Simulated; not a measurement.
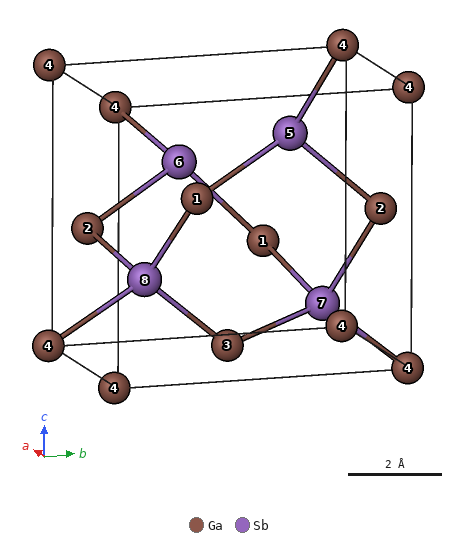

Figure 1. The structure (ball-and-stick view of the cell of the calculation, seen at an oblique angle; atoms are numbered from 1 in the order of the input). Near neighbours in the crystal (not all of them lie inside the picture): Ga has 4 Sb at 2.48 to 2.99 Å; Sb has 4 Ga at 2.48 to 2.99 Å.

**Single-point calculation of GaSb**

The run: single-point calculation of GaSb (P1, 8 atoms in the cell). Method and program: DFT PBE, scalar-relativistic, plane waves, PAW, no spin polarisation.

The structure derives from an entry of the Crystallography Open Database. It belongs to a series of runs on one base structure; here: all atoms moved at random (sigma 0.1 A a component), cell strained at random (sigma 0.03). Figures and captions count atoms from 1; the log counts them from 0 in places.

### Input file
```yaml
crystal:
  lattice:
    - [6.3517720559, 0.0275413556, 0.0477883586]
    - [-0.0275413556, -6.5017532874, -0.1108266048]
    - [-0.0477883586, -0.1108266048, -6.1556398062]
  atoms:
    - { symbol: Ga, position: [-0.0209536992, 0.4883621305, 0.4952942328] }
    - { symbol: Ga, position: [0.4864027368, 0.0037771969, 0.4973243945] }
    - { symbol: Ga, position: [0.5184862301, 0.4896794656, 0.0413108881] }
    - { symbol: Ga, position: [-0.001270982, -0.0126595239, 0.0034803792] }
    - { symbol: Sb, position: [0.7525032252, 0.7537822011, 0.7431988567] }
    - { symbol: Sb, position: [0.2393447807, 0.2600689027, 0.7530964761] }
    - { symbol: Sb, position: [0.2555632782, 0.7541378879, 0.212001058] }
    - { symbol: Sb, position: [0.7699244301, 0.2628517392, 0.2542937147] }
basis:
  ecutwfc: 420
kpoints:
  mp_grid: { grid: [8, 8, 8] }
hamiltonian:
  xc: pbe
scf:
  occupations: { method: gaussian, width: 0.15 }
output:
  forces: true
  stress: true
  eigenvalues: true
```

Machine: 1 thread of Arm Neoverse V1, 24 GiB of memory available, shared host.

Launched with:
```bash
dft run input.yaml --threads 1 --pin off --max-ram 2560MiB --backend cpu --events-out ev --progress --plain --runs-dir out
```

### The program's output
```
Engine: dft, aarch64-unknown-linux-gnu
Pseudopotentials: kind: paw
Pseudopotential: Ga, paw, valence charge 13, recommended cutoff 420 eV (normal), Ga.paw
Pseudopotential: Sb, paw, valence charge 15, recommended cutoff 420 eV (normal), Sb.paw
Functional definition: PBE
  parameter kappa = 0.804
  parameter beta = 0.06672455060314922
  exchange = pbe_x(kappa = kappa, mu = beta*pi^2/3)
  correlation = pbe_c(beta = beta)
Crystal: 8 atoms, lattice volume = 254.116 Å³
Basis set: ecut = 420 eV, 4971 PW (Γ), exchange–correlation on 90×90×90 points (8 copies of the dense FFT grid, shifted against one another)
Bands: 68, of which v1, the nominal top of the filled ones, is band 56 counted from 1 (55 counted from 0)
Symmetry: 1 space group operations
Space group: P1 (ITA 1), of the structure as read, at distance tolerance 6.3e-5 Å
k-points: 260 of 512 (time reversal used)
Non-local potential: Ga, projectors of the file, l = 0: 2, l = 1: 2, l = 2: 3, l = 3: 1
Non-local potential: Sb, projectors of the file, l = 0: 2, l = 1: 2, l = 2: 2, l = 3: 2
PAW form: soft (Blöchl's): semilocal exchange-correlation on the pseudo side does not see the compensation charge
PAW one-centre angular grid: Ga, 590 points (default); XC on 64 Gauss nodes
PAW one-centre angular grid: Sb, 590 points (default); XC on 64 Gauss nodes
Initial density: superposition of atomic densities (neutral atoms: chi_scale 0, normalization atom), corrected by the library's trained network
Initial wavefunctions: pseudopotential atomic-orbital guess
Functional: x = pbe(κ = 0.804, μ = 0.2195149727645171), c = pbe(β = 0.06672455060314922)
SCF iter   1: F=—  HF=-41070.331348 eV  |F-HF|=—  |Δ(HF+E_count)|=         —  Δρ=1.21e-3  dr2=7.86e-3  ethr=1.77e-3  ⟨swp⟩=6.6  Hψ=66691  notcnv=0
preconditioner: auto → Kerker (q_TF=auto, 2.380 Å⁻¹)  [metal: Δε(μ)=0.048 eV  Ē_g=13.449 eV  σ=0.150 eV  W_gap=0.18  n_scr=58 (ndim 8)  ℏωp=19.8 eV  f_vac=0.111  D(μ)=0.53/eV (n_scr^D=0)]
SCF iter   2: F=—  HF=-41070.324910 eV  |F-HF|=—  |Δ(HF+E_count)|=   6.44e-3  Δρ=8.80e-4  dr2=4.75e-3  ethr=7.02e-6  ⟨swp⟩=2.0  Hψ=34312  notcnv=0
SCF iter   3: F=—  HF=-41070.324516 eV  |F-HF|=—  |Δ(HF+E_count)|=   3.95e-4  Δρ=5.11e-4  dr2=1.36e-3  ethr=4.24e-6  ⟨swp⟩=2.0  Hψ=25704  notcnv=0
SCF iter   4: F=—  HF=-41070.324222 eV  |F-HF|=—  |Δ(HF+E_count)|=   2.94e-4  Δρ=3.37e-4  dr2=2.58e-4  ethr=1.22e-6  ⟨swp⟩=2.0  Hψ=25730  notcnv=0
SCF iter   5: F=—  HF=-41070.324211 eV  |F-HF|=—  |Δ(HF+E_count)|=   1.06e-5  Δρ=2.17e-4  dr2=1.07e-4  ethr=2.30e-7  ⟨swp⟩=2.5  Hψ=26484  notcnv=0
SCF iter   6: F=—  HF=-41070.324239 eV  |F-HF|=—  |Δ(HF+E_count)|=   2.82e-5  Δρ=4.31e-5  dr2=1.05e-5  ethr=9.54e-8  ⟨swp⟩=2.0  Hψ=30927  notcnv=0
SCF iter   7: F=—  HF=-41070.324211 eV  |F-HF|=—  |Δ(HF+E_count)|=   2.89e-5  Δρ=4.02e-5  dr2=3.25e-6  ethr=9.36e-9  ⟨swp⟩=2.0  Hψ=25744  notcnv=0
SCF iter   8: F=—  HF=-41070.324210 eV  |F-HF|=—  |Δ(HF+E_count)|=   9.02e-7  Δρ=2.70e-5  dr2=1.53e-6  ethr=2.91e-9  ⟨swp⟩=2.0  Hψ=25692  notcnv=0
SCF iter   9: F=—  HF=-41070.324210 eV  |F-HF|=—  |Δ(HF+E_count)|=   6.57e-7  Δρ=4.08e-6  dr2=1.20e-7  ethr=1.36e-9  ⟨swp⟩=2.0  Hψ=25749  notcnv=0
SCF iter  10: F=-41070.324210 eV  HF=-41070.324210 eV  |F-HF|=8.63e-9  |Δ(HF+E_count)|=   7.64e-8  Δρ=2.22e-6  dr2=2.83e-8  ethr=8.93e-11  ⟨swp⟩=10.1  Hψ=79123  notcnv=0
SCF 1 converged in 10 iterations: F = -41070.324210 eV  dr2 = 2.83e-8
  greatest PAW one-centre occupation: 0.995 electrons in one spin orbital (limit 2), on the Sb atom at site 7 (counted from 0), in its partial waves of l = 2
```

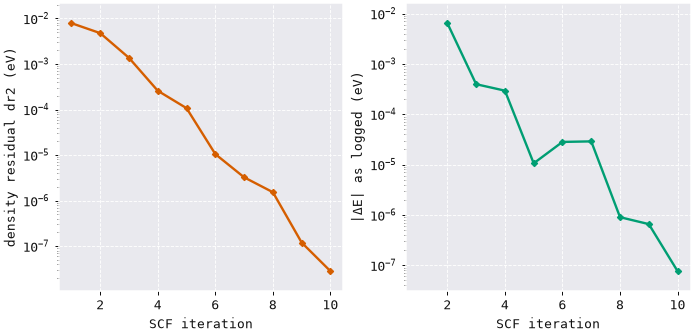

Figure 2. Convergence of the self-consistent field: density residual dr2 and size of the energy change against the SCF iteration. The residual falls at every step.

```
SCF converged after 10 iterations
Free energy (F): -41070.324210 eV
Harris-Foulkes:  -41070.324210 eV  (|F-HF|=8.63e-9)
Internal energy: -41070.318193 eV  (E = F + TS)
E sigma→0 (E₀):  -41070.321202 eV
Entropy (-TS):   -0.006017 eV (-0.752 meV/atom)
Fermi energy:    6.594622 eV
--- Per-component energies (eV) ---
  E_band       = -1169.659127
  E_kinetic    = 1283.764483
  E_local      = -16262.142842  (includes V_loc(G=0)·N_el)
  E_nonlocal   = 3146.205290
  E_hartree    = 7448.019777
  E_xc         = -825.395954
  E_vxc        = -610.305873  (∫ρ·V_xc dr)
  E_paw        = -26256.574148  (= ΣΔE_a)
  E_vpaw       = -3623.212485  (= ΣTr[D̂ρ^β])
  E_aug_tail   = -0.000473  (compensation charges beyond the density's cutoff)
  E_ewald      = -9604.194326
  E_smearing   = -0.006017  (= −TS)
  E_closure    = -0.000000  (closes the sum)
  Σ components = -41070.324210   (vs F -41070.324210, Δ=0.00e0)
--- Forces (eV/Å), atoms counted from 1 ---
  atom   1  Ga     1.27989133    -1.50226439    -0.71400303
  atom   2  Ga    -0.03830428    -0.11985503     0.03286186
  atom   3  Ga    -0.73882802    -0.72060013     1.85479590
  atom   4  Ga    -0.38393994    -0.88366098     0.94495473
  atom   5  Sb    -0.43826851     0.30638962    -0.17612380
  atom   6  Sb     0.54689799     0.23774245    -0.22740552
  atom   7  Sb     0.24263755     0.55204014    -1.77652171
  atom   8  Sb    -0.47009817     2.13020699     0.06143685
  max |Σ_I F_I| component: 1.21e-5 eV/Å
--- Stress (GPa, compression-positive) ---
       -0.947078       0.999593      -2.377451
        0.999593      -1.914732      -0.863090
       -2.377451      -0.863090      -0.535282
  P = ⅓ Tr σ = -1.1324 GPa (-11.324 kbar)
--- Band table (eV; the first three rows and the last of 260) ---
  k-point 0: bands = ["-22.4723", "-22.4490", "-22.4143", "-22.4052", "-22.4017", "-22.2579", "-22.2481", "-22.2190", "-22.2073", "-22.2066", "-22.1398", "-22.1388", "-22.1175", "-22.1134", "-22.1111", "-22.1003", "-22.0952", "-22.0824", "-22.0780", "-22.0732", "-8.6049", "-8.5778", "-8.5495", "-8.5469", "-8.5337", "-8.5290", "-8.5237", "-8.5145", "-8.5101", "-8.4893", "-8.4853", "-8.4833", "-8.4790", "-8.4606", "-8.4593", "-8.3335", "-8.3266", "-8.3164", "-8.3051", "-8.2975", "-4.4692", "-2.7179", "-2.2494", "-2.2035", "-0.1246", "0.0398", "0.3115", "3.8024", "3.9738", "4.1579", "4.3348", "4.3746", "4.5278", "5.7126", "6.0771", "6.3505", "6.8483", "6.9141", "7.3160", "7.4601", "7.8255", "7.8835", "8.2776", "9.0808", "9.2500", "9.6799", "12.0554", "13.8811"]
  k-point 1: bands = ["-22.4723", "-22.4490", "-22.4143", "-22.4052", "-22.4017", "-22.2579", "-22.2481", "-22.2190", "-22.2073", "-22.2066", "-22.1398", "-22.1389", "-22.1175", "-22.1134", "-22.1111", "-22.1003", "-22.0952", "-22.0824", "-22.0780", "-22.0732", "-8.6046", "-8.5777", "-8.5492", "-8.5468", "-8.5336", "-8.5288", "-8.5235", "-8.5145", "-8.5105", "-8.4892", "-8.4858", "-8.4834", "-8.4791", "-8.4606", "-8.4593", "-8.3336", "-8.3267", "-8.3165", "-8.3051", "-8.2975", "-4.4232", "-2.7487", "-2.3672", "-2.2025", "-0.1218", "0.1087", "0.4891", "3.8073", "3.8958", "4.1411", "4.2355", "4.2890", "4.4304", "5.1512", "5.9233", "6.4344", "6.9126", "7.1678", "7.5210", "7.6874", "8.0006", "8.1488", "8.5076", "9.0283", "9.4775", "9.8138", "12.3607", "13.5519"]
  k-point 2: bands = ["-22.4723", "-22.4490", "-22.4143", "-22.4052", "-22.4017", "-22.2579", "-22.2480", "-22.2190", "-22.2073", "-22.2066", "-22.1398", "-22.1389", "-22.1175", "-22.1134", "-22.1111", "-22.1003", "-22.0952", "-22.0824", "-22.0780", "-22.0732", "-8.6041", "-8.5774", "-8.5487", "-8.5465", "-8.5335", "-8.5283", "-8.5232", "-8.5147", "-8.5115", "-8.4891", "-8.4868", "-8.4836", "-8.4793", "-8.4608", "-8.4593", "-8.3339", "-8.3269", "-8.3167", "-8.3050", "-8.2975", "-4.2889", "-2.9347", "-2.5224", "-2.1912", "-0.0937", "0.1817", "1.0018", "3.6162", "3.7823", "4.0114", "4.0775", "4.1249", "4.3237", "4.5000", "5.5896", "6.0542", "7.0103", "7.6945", "8.0734", "8.2380", "8.5167", "8.8048", "8.9410", "9.1350", "10.0430", "10.2994", "12.6258", "12.9138"]
  k-point 259: bands = ["-22.4723", "-22.4490", "-22.4142", "-22.4052", "-22.4017", "-22.2579", "-22.2480", "-22.2190", "-22.2073", "-22.2066", "-22.1398", "-22.1389", "-22.1175", "-22.1133", "-22.1111", "-22.1003", "-22.0953", "-22.0824", "-22.0780", "-22.0732", "-8.6029", "-8.5737", "-8.5491", "-8.5476", "-8.5359", "-8.5294", "-8.5225", "-8.5156", "-8.5122", "-8.4918", "-8.4887", "-8.4816", "-8.4786", "-8.4610", "-8.4585", "-8.3349", "-8.3276", "-8.3177", "-8.3047", "-8.2972", "-3.5145", "-3.1455", "-2.8615", "-2.7289", "0.1013", "0.3878", "0.5777", "1.0936", "4.6571", "4.8900", "5.3669", "5.4659", "5.6463", "5.6910", "5.7683", "5.8853", "6.2730", "6.5511", "6.7618", "6.9135", "9.5686", "9.6835", "9.7411", "10.0416", "10.1631", "10.5068", "10.8367", "10.9272"]
```

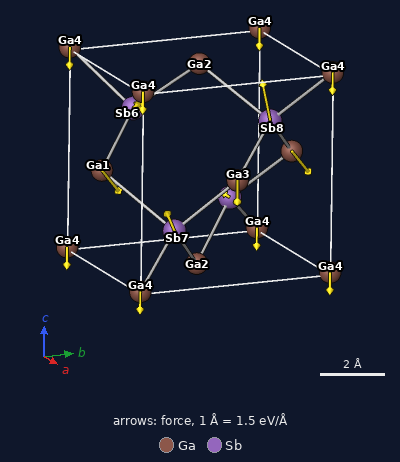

Figure 3. Forces on the atoms as yellow arrows (ball-and-stick view of the cell of the calculation, set on other vectors, seen slightly off an axis; atoms are numbered from 1 in the order of the input); the smallest are left out. The largest act on Sb8 (2.18 eV/Å); Ga3 (2.12 eV/Å); Ga1 (2.10 eV/Å); Sb7 (1.88 eV/Å), among others. The geometry is not a stationary point of this energy.

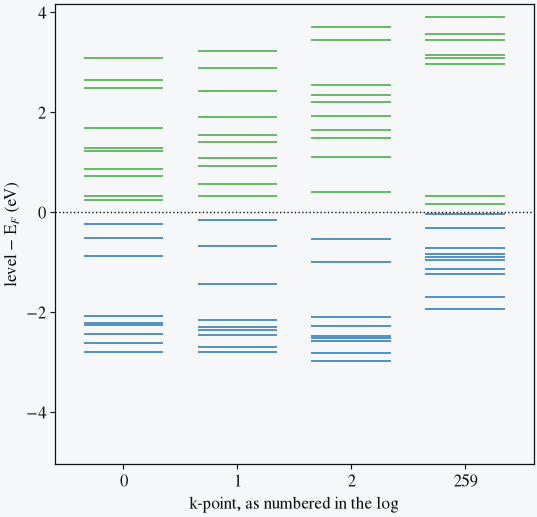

Figure 4. Kohn–Sham levels near the Fermi level (dotted) at the few k-points that the log prints; levels within 0.02 eV of each other stand side by side. The system is metallic on the full mesh.

### Results in brief

| quantity | value |
| --- | --- |
| outcome | converged |
| space group (tolerance 0.01 Å) | P1 (1) |
| electrons treated | 112 |
| free energy | −41070.3242 eV |
| Fermi energy | 6.595 eV |
| gap on the k-point mesh | none (metallic) |
| pressure | −1.13 GPa |
| largest force (length of the vector) | 2.182 eV/Å |
| wall time | 9 min |
| peak memory | 2.2 GiB |
